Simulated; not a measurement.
## Bands by layer and vacuum level of trilayer T-HfS2

Aim: the bands that angle-resolved photoemission would see on trilayer T-HfS2, and the vacuum level.

Method: DFT, PBEsol, plane-wave PAW, default files, scalar-relativistic, in the first sound run; inputs show where later runs differ.

## 1. The starting structure

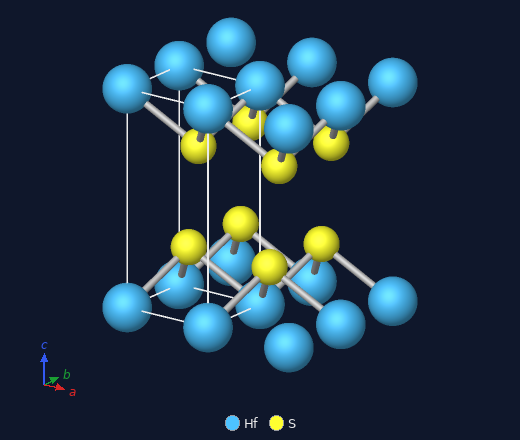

The starting structure, seen slightly off an axis (hafnium blue, sulfur yellow). 2×2×1 cells are drawn. Bonds to atoms that aren't drawn are left out. Some periodic images of atoms are drawn too.

## 2. The crystal that the slab is cut from

The crystal itself, as given and without relaxation, is the reference for what the surface changes.

File input.yaml:

```yaml
crystal:
  lattice:
    - [3.63966418, 0.0, 0.0]
    - [-1.81983209, 3.1520416411, 0.0]
    - [0.0, 0.0, 6.05556247]
  atoms:
    - { symbol: Hf, position: [0.0, 0.0, 0.0] }
    - { symbol: S, position: [0.3333333333, 0.6666666667, 0.23604795] }
    - { symbol: S, position: [0.6666666667, 0.3333333333, 0.76395205] }
kpoints:
  mp_grid: { grid: [6, 6, 4] }
scf:
  occupations: { method: fermi_dirac, width: 0.02 }
  n_extra_bands: 4
hamiltonian:
  xc: pbesol
  pseudopotentials: { kind: paw }
output:
  forces: true
  stress: true
```

Started as:

```sh
dft run input.yaml --threads 4 --pin off --max-ram 12288MiB --backend cpu --events-out ev --progress --plain --runs-dir out
```

Numbers of over 12 decimals in the logs are rounded to 6 here.

What it wrote:

```text
scf.n_extra_bands = 4 over 19 filled bands (N_el = 38.0): the run solves 23 bands
Engine: dft, aarch64-unknown-linux-gnu
Pseudopotentials: kind: paw
Pseudopotential: Hf, paw, valence charge 26, recommended cutoff 420 eV (normal), Hf.paw
Pseudopotential: S, paw, valence charge 6, recommended cutoff 420 eV (normal), S.paw
Functional definition: PBEsol
  exchange = pbesol_x
  correlation = pbesol_c
Crystal: 3 atoms, lattice volume = 69.472 Å³
Basis set: ecut = 420 eV, 1317 PW (Γ), exchange–correlation on 50×50×90 points (8 copies of the dense FFT grid, shifted against one another)
Bands: 23, of which v1, the nominal top of the filled ones, is band 19 counted from 1 (18 counted from 0)
Symmetry: 12 space group operations
Space group: P-3m1 (ITA 164), of the structure as read, at distance tolerance 4.1e-5 Å
k-points: 24 of 144
Non-local potential: Hf, projectors of the file, l = 0: 3, l = 1: 2, l = 2: 2, l = 3: 3
Non-local potential: S, projectors of the file, l = 0: 2, l = 1: 2, l = 2: 2
PAW form: soft (Blöchl's): semilocal exchange-correlation on the pseudo side does not see the compensation charge
PAW frozen core: Hf, regenerated for the run's functional, and the local potential with it (the file was generated under x = pbe(κ = 0.804, μ = 0.219515), c = pbe(β = 0.066725))
PAW frozen core: S, regenerated for the run's functional, and the local potential with it (the file was generated under x = pbe(κ = 0.804, μ = 0.219515), c = pbe(β = 0.066725))
PAW one-centre angular grid: Hf, 590 points (default); XC on 64 Gauss nodes
PAW one-centre angular grid: S, 110 points (default); XC on 64 Gauss nodes
Initial density: superposition of atomic densities (neutral atoms: chi_scale 0, normalization atom), corrected by the library's trained network
Initial wavefunctions: pseudopotential atomic-orbital guess
Functional: x = pbesol(κ = 0.804, μ = 0.123457), c = pbesol(β = 0.046)
SCF iter   1: F=—  HF=-17372.557994 eV  |F-HF|=—  |Δ(HF+E_count)|=         —  Δρ=5.14e-3  dr2=3.80e-2  ethr=1.77e-3  ⟨swp⟩=6.0  Hψ=2341  notcnv=0
preconditioner: auto → Resta (q_TF=auto, 2.467 Å⁻¹)  ε∞=5.4  [insulator: Δε(μ)=1.023 eV  Ē_g=11.633 eV  σ=0.020 eV  W_gap=1.00  n_scr=22 (ndim 8)  ℏωp=24.4 eV  f_vac=0.109  D(μ)=0.00/eV (n_scr^D=0)  ε∞_Penn≈5.4]
SCF iter   2: F=—  HF=-17372.550249 eV  |F-HF|=—  |Δ(HF+E_count)|=   7.74e-3  Δρ=1.59e-3  dr2=2.03e-3  ethr=9.99e-5  ⟨swp⟩=2.0  Hψ=950  notcnv=0
SCF iter   3: F=—  HF=-17372.550222 eV  |F-HF|=—  |Δ(HF+E_count)|=   2.70e-5  Δρ=6.48e-4  dr2=2.72e-4  ethr=5.33e-6  ⟨swp⟩=2.0  Hψ=929  notcnv=0
SCF iter   4: F=—  HF=-17372.550274 eV  |F-HF|=—  |Δ(HF+E_count)|=   5.24e-5  Δρ=3.43e-4  dr2=1.07e-4  ethr=7.15e-7  ⟨swp⟩=2.0  Hψ=925  notcnv=0
SCF iter   5: F=—  HF=-17372.550320 eV  |F-HF|=—  |Δ(HF+E_count)|=   4.62e-5  Δρ=8.21e-5  dr2=7.82e-6  ethr=2.82e-7  ⟨swp⟩=2.9  Hψ=947  notcnv=0
SCF iter   6: F=—  HF=-17372.550324 eV  |F-HF|=—  |Δ(HF+E_count)|=   3.59e-6  Δρ=2.21e-5  dr2=6.48e-7  ethr=2.06e-8  ⟨swp⟩=2.0  Hψ=1008  notcnv=0
SCF iter   7: F=-17372.550325 eV  HF=-17372.550325 eV  |F-HF|=5.04e-8  |Δ(HF+E_count)|=   1.07e-6  Δρ=6.28e-6  dr2=3.68e-8  ethr=2.63e-10  ⟨swp⟩=5.0  Hψ=2075  notcnv=0
SCF 1 converged in 7 iterations: F = -17372.550325 eV  dr2 = 3.68e-8
  greatest PAW one-centre occupation: 0.998 electrons in one spin orbital (limit 2), on the Hf atom at site 0 (counted from 0), in its partial waves of l = 3
SCF converged after 7 iterations
Free energy (F): -17372.550325 eV
Harris-Foulkes:  -17372.550325 eV  (|F-HF|=5.04e-8)
Internal energy: -17372.550325 eV  (E = F + TS)
E sigma→0 (E₀):  -17372.550325 eV
Fermi energy:    8.880806 eV
--- Per-component energies (eV) ---
  E_band       = -232.728167
  E_kinetic    = 633.739882
  E_local      = -8475.156774  (includes V_loc(G=0)·N_el)
  E_nonlocal   = -1180.957315
  E_hartree    = 3908.654214
  E_xc         = -489.230660
  E_vxc        = -439.735194  (∫ρ·V_xc dr)
  E_paw        = -7974.670229  (= ΣΔE_a)
  E_vpaw       = 1412.062236  (= ΣTr[D̂ρ^β])
  E_aug_tail   = 0.000002  (compensation charges beyond the density's cutoff)
  E_ewald      = -3796.304433
  E_core_change = 1.374990  (= ΣΔE_core)
  E_smearing   = -0.000000  (= −TS)
  E_closure    = 0.000000  (closes the sum)
  Σ components = -17372.550325   (vs F -17372.550325, Δ=0.00e0)
--- Forces (eV/Å), atoms counted from 1 ---
  atom   1  Hf     0.00000000     0.00000000     0.00000000
  atom   2  S      0.00000000    -0.00000000    -0.02132452
  atom   3  S      0.00000000     0.00000000     0.02132452
  max |Σ_I F_I| component: 9.25e-18 eV/Å
--- Stress (GPa, compression-positive) ---
       -1.906960       0.000000       0.000000
        0.000000      -1.906960       0.000000
        0.000000       0.000000      -0.404369
  P = ⅓ Tr σ = -1.4061 GPa (-14.061 kbar)
```

It took 0.88 s on 4 threads of Arm Neoverse V1, shared host; peak memory 0.36 GiB; 2.7 s of CPU time.

Reading the cycles: dr2 is the Hartree energy of the density residual (eV), the measure of convergence; HF is the Harris–Foulkes estimate of the energy, which meets the free energy F at convergence.

This step gave:

```
free energy         : -17372.5503 eV
Fermi energy        : 8.881 eV
gap by band count   : 1.115 eV
symmetry operations : 12
pressure            : -1.406 GPa
```

The run ends at a pressure of -1.41 GPa, with forces up to 0.021 eV/Å.

## 3. Relaxing the atoms

System of this step: HfS2. The cell holds 9 atoms: 6 S and 3 Hf. Cell: a = 3.640 Å, b = 3.640 Å, c = 29.970 Å, α = 90.0°, β = 90.0°, γ = 120.0°. It derives from HfS2. How the cell was made: sheets cut from a layered crystal; 3 sheets. Regions: L1, 1 atom (1 S); L2, 1 atom (1 Hf); L3, 1 atom (1 S); mid, 1 atom (1 Hf); rest, 5 atoms (4 S and 1 Hf). Vacuum lies along c.

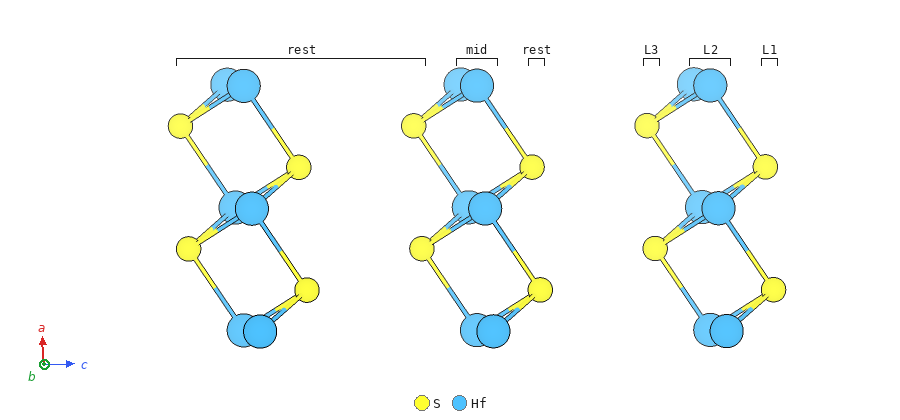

The cell of this step (sulfur yellow, hafnium blue). 2×1×1 cells are drawn. Some periodic images of atoms are drawn too.

The cut or typed positions aren't at rest, and spectra shift with geometry, so the relaxation comes first. A dispersion term is on, which sets the spacing of the sheets.

File input.yaml:

```yaml
crystal:
  lattice:
    - [3.63966418, 0.0, 0.0]
    - [-1.81983209, 3.152041641, 0.0]
    - [0.0, 0.0, 29.9699311543]
  atoms:
    - { symbol: S, position: [0.333333333, 0.666666667, 0.749749175] }
    - { symbol: Hf, position: [0.0, 0.0, 0.702054601] }
    - { symbol: S, position: [0.666666667, 0.333333333, 0.654360026] }
    - { symbol: S, position: [0.333333333, 0.666666667, 0.547694574] }
    - { symbol: Hf, position: [0.0, 0.0, 0.5] }
    - { symbol: S, position: [0.666666667, 0.333333333, 0.452305426] }
    - { symbol: S, position: [0.333333333, 0.666666667, 0.345639974] }
    - { symbol: Hf, position: [0.0, 0.0, 0.297945399] }
    - { symbol: S, position: [0.666666667, 0.333333333, 0.250250825] }
kpoints:
  mp_grid: { grid: [6, 6, 1] }
scf:
  occupations: { method: fermi_dirac, width: 0.02 }
  n_extra_bands: 9
hamiltonian:
  xc: pbesol
  pseudopotentials: { kind: paw }
  dispersion: d3bj
output:
  forces: true
  write_potential: true
  volumetric_format: []
relax:
  f_tol: 0.03
  max_steps: 45
```

What it wrote:

```text
[...]
Crystal: 9 atoms, lattice volume = 343.826 Å³
Basis set: ecut = 420 eV, 6641 PW (Γ), exchange–correlation on 50×50×432 points (8 copies of the dense FFT grid, shifted against one another)
Bands: 66, of which v1, the nominal top of the filled ones, is band 57 counted from 1 (56 counted from 0)
Symmetry: 12 space group operations
[...]
k-points: 7 of 36
[...]
SCF iter   1: F=—  HF=-52119.933152 eV  |F-HF|=—  |Δ(HF+E_count)|=         —  Δρ=4.10e-3  dr2=1.19e-1  ethr=1.77e-3  ⟨swp⟩=8.7  Hψ=1822  notcnv=0
[...]
SCF iter   6: F=-52119.910815 eV  HF=-52119.910822 eV  |F-HF|=6.30e-6  |Δ(HF+E_count)|=   1.60e-5  Δρ=2.70e-5  dr2=9.89e-6  ethr=1.07e-8  ⟨swp⟩=10.1  Hψ=4240  notcnv=0
SCF 1 converged in 6 iterations: F = -52119.910815 eV  dr2 = 9.89e-6
[...]
relax step   1: F+E_penalty+E_count = -52119.91081550 eV  Δ(F+E_penalty+E_count) = +0.000e0 eV  max|allowed force component| = 9.914e-2 eV/Å  Δτ_max = 0.0000 Å  (6 SCF iters, dr2 threshold 2.25e-5 eV, accepted)
[...]
iter 1 solved again at ethr=2.74e-4 eV; its pass at ethr=3.10e-3 eV (dr2=3.13e-1 eV) is discarded
[...]
SCF iter   8: F=-52119.970807 eV  HF=-52119.970807 eV  |F-HF|=4.26e-9  |Δ(HF+E_count)|=   2.52e-7  Δρ=3.62e-6  dr2=9.08e-8  ethr=8.77e-11  ⟨swp⟩=10.7  Hψ=3877  notcnv=0
SCF 2 converged in 8 iterations: F = -52119.970807 eV  dr2 = 9.08e-8
[...]
relax step   2: F+E_penalty+E_count = -52119.97080673 eV  Δ(F+E_penalty+E_count) = -5.999e-2 eV  max|allowed force component| = 8.527e-2 eV/Å  Δτ_max = 0.1910 Å  (8 SCF iters, accepted)
SCF iter   1: F=—  HF=-52120.070675 eV  |F-HF|=—  |Δ(HF+E_count)|=         —  Δρ=9.96e-3  dr2=3.17e-1  ethr=2.92e-3  ⟨swp⟩=5.1  Hψ=1141  notcnv=0  defer=2
[...]
SCF iter   9: F=-52120.015652 eV  HF=-52120.015652 eV  |F-HF|=1.18e-9  |Δ(HF+E_count)|=   1.25e-7  Δρ=1.21e-6  dr2=1.18e-8  ethr=8.77e-11  ⟨swp⟩=10.1  Hψ=3569  notcnv=0
SCF 3 converged in 9 iterations: F = -52120.015652 eV  dr2 = 1.18e-8
relax step   3: F+E_penalty+E_count = -52120.01565173 eV  Δ(F+E_penalty+E_count) = -4.485e-2 eV  max|allowed force component| = 9.349e-2 eV/Å  Δτ_max = 0.1925 Å  (9 SCF iters, accepted)
[...]
relax step   4: F+E_penalty+E_count = -52120.02916502 eV  Δ(F+E_penalty+E_count) = -1.351e-2 eV  max|allowed force component| = 3.318e-2 eV/Å  Δτ_max = 0.1949 Å  (7 SCF iters, dr2 threshold 6.47e-6 eV, accepted)
SCF iter   1: F=—  HF=-52120.031383 eV  |F-HF|=—  |Δ(HF+E_count)|=         —  Δρ=1.54e-3  dr2=7.50e-3  ethr=6.17e-5  ⟨swp⟩=3.1  Hψ=1044  notcnv=0  defer=20
[...]
SCF iter   7: F=-52120.030285 eV  HF=-52120.030285 eV  |F-HF|=4.16e-8  |Δ(HF+E_count)|=   3.63e-8  Δρ=2.47e-6  dr2=2.94e-8  ethr=8.77e-11  ⟨swp⟩=10.1  Hψ=3654  notcnv=0
SCF 5 converged in 7 iterations: F = -52120.030285 eV  dr2 = 2.94e-8
relax step   5: F+E_penalty+E_count = -52120.03028500 eV  Δ(F+E_penalty+E_count) = -1.120e-3 eV  max|allowed force component| = 3.840e-3 eV/Å  Δτ_max = 0.0291 Å  (7 SCF iters, accepted)
NSCF: frozen V_eff on 7 k-points
the band table was solved once a step of the walk had ended and its energy, with any forces and stress, was formed, with the checks that follow a solve (2370 applications of the Hamiltonian). They found nothing against the state; the energy, forces and stress were not computed again (output.eigenvalues in the input reference)
SCF converged after 7 iterations
Free energy (F): -52120.030285 eV
[...]
Internal energy: -52120.030285 eV  (E = F + TS)
E sigma→0 (E₀):  -52120.030285 eV
Fermi energy:    3.180603 eV
[...]
--- Forces (eV/Å), atoms counted from 1 ---
  atom   1  S      0.00000000    -0.00000000     0.00253366
  atom   2  Hf     0.00000000     0.00000000     0.00384022
  atom   3  S      0.00000000     0.00000000     0.00075495
  atom   4  S      0.00000000    -0.00000000     0.00250397
  atom   5  Hf    -0.00000000    -0.00000000     0.00000000
  atom   6  S     -0.00000000     0.00000000    -0.00250397
  atom   7  S      0.00000000    -0.00000000    -0.00075495
  atom   8  Hf     0.00000000    -0.00000000    -0.00384022
  atom   9  S      0.00000000     0.00000000    -0.00253366
  max |Σ_I F_I| component: 2.17e-18 eV/Å
--- Band table (eV; the first three rows and the last of 7) ---
  k-point 0: bands = [... 53 lower, 2.4760, 2.5497, 2.5497, 2.6618, 4.4454, 4.4454, 4.4843, 4.4843, ... 5 higher]
  k-point 1: bands = [... 53 lower, 1.8740, 1.9794, 2.1823, 2.5912, 4.3332, 4.3890, 4.4255, 5.2554, ... 5 higher]
  k-point 2: bands = [... 53 lower, 1.4045, 1.5259, 1.6676, 2.0856, 3.8977, 3.9257, 3.9461, 6.1225, ... 5 higher]
  k-point 6: bands = [... 53 lower, 0.7269, 0.8760, 0.8760, 1.0245, 5.0367, 5.1663, 5.2683, 5.9676, ... 5 higher]
--- Relaxed structure (5 steps of the walk, 5 accepted, 0 SCFs on fresh bases) ---
  F+E_penalty+E_count = -52120.03028500 eV   max|allowed force component| = 3.840e-3 eV/Å
  atoms:
    - { symbol: S, position: [0.333333, 0.666667, 0.731842] }
    - { symbol: Hf, position: [-1.072221054394334e-17, 0, 0.684462] }
    - { symbol: S, position: [0.666667, 0.333333, 0.637109] }
    - { symbol: S, position: [0.333333, 0.666667, 0.547259] }
    - { symbol: Hf, position: [0, 0, 0.5] }
    - { symbol: S, position: [0.666667, 0.333333, 0.452741] }
    - { symbol: S, position: [0.333333, 0.666667, 0.362891] }
    - { symbol: Hf, position: [1.0722210543943352e-17, 0, 0.315538] }
    - { symbol: S, position: [0.666667, 0.333333, 0.268158] }
```

Run time: 14 s. Hardware: 4 threads; peak memory 0.88 GiB; 54 s of CPU time.

Relaxation path:

| step | energy less that of the first step (eV) | largest force component (eV/Å) |
| --- | --- | --- |
| 1 | 0.0000 | 0.0991 |
| 2 | -0.0600 | 0.0853 |
| 3 | -0.1048 | 0.0935 |
| 4 | -0.1183 | 0.0332 |
| 5 | -0.1195 | 0.0038 |

The run keeps the 12 symmetry operations that it works with, so distortions that break them were not tested.

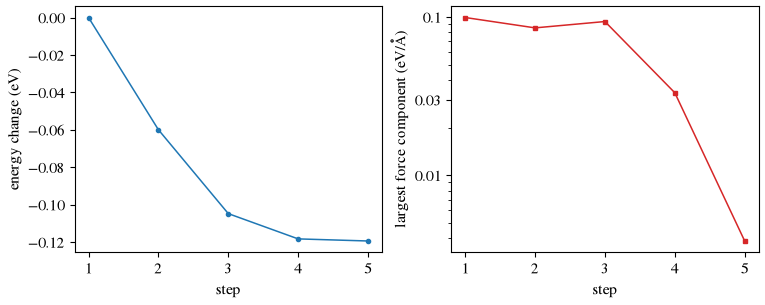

Energy and largest force along the relaxation.

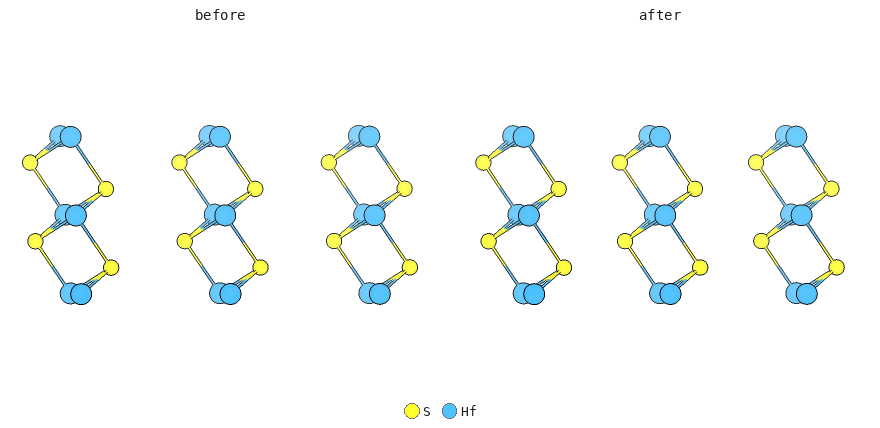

The structure before and after the relaxation, drawn at the same scale.

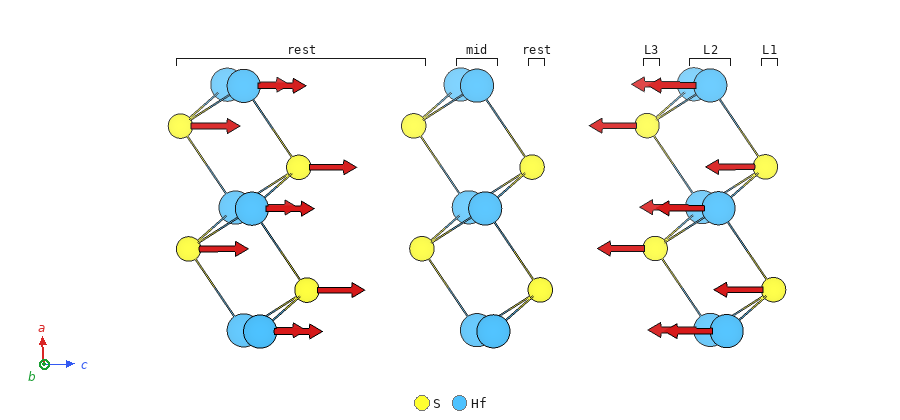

Displacements in the relaxation, exaggerated; the longest in the cell stands for 0.54 Å. 2×1×1 cells are drawn. Some periodic images of atoms are drawn too.

The atoms that moved most (Å):

| atom | dx | dy | dz | length |
| --- | --- | --- | --- | --- |
| S1 | 0.000 | 0.000 | -0.537 | 0.537 |
| S9 | 0.000 | 0.000 | 0.537 | 0.537 |
| Hf2 | 0.000 | 0.000 | -0.527 | 0.527 |
| Hf8 | 0.000 | 0.000 | 0.527 | 0.527 |
| S3 | 0.000 | 0.000 | -0.517 | 0.517 |
| S7 | 0.000 | 0.000 | 0.517 | 0.517 |
| S6 | 0.000 | 0.000 | 0.013 | 0.013 |
| S4 | 0.000 | 0.000 | -0.013 | 0.013 |

A gap read on the k-mesh alone can miss the band edges.

This step gave:

```
free energy                                                         : -52120.0303 eV
Fermi energy                                                        : 3.181 eV
gap on the k-mesh                                                   : 1.061 eV
ionisation potential, upper face                                    : 6.244 eV
upper vacuum level less the lowest empty level (Kohn–Sham affinity) : 5.183 eV
ionisation potential, lower face                                    : 6.244 eV
```

Moves this large partly reflect the lattice, which isn't this functional's own: the parent crystal stands at -1.4 GPa.

(Part 1 of 3 ends here.)

[Logs are printed without paths, hosts, clocks, repeated set-up lines and the standing remarks that a program may print on its own settings, such as how far it seeks lower states.]

[Hosts, paths, dates, database ids (printed as entryN), source tags and the programs' standing remarks are cut or masked in the printed files.]

[Maps of the electrostatic potential energy from the program leave out the sawtooth potential of an applied field or a dipole correction, so their vacuum need not be flat; work functions include it.]
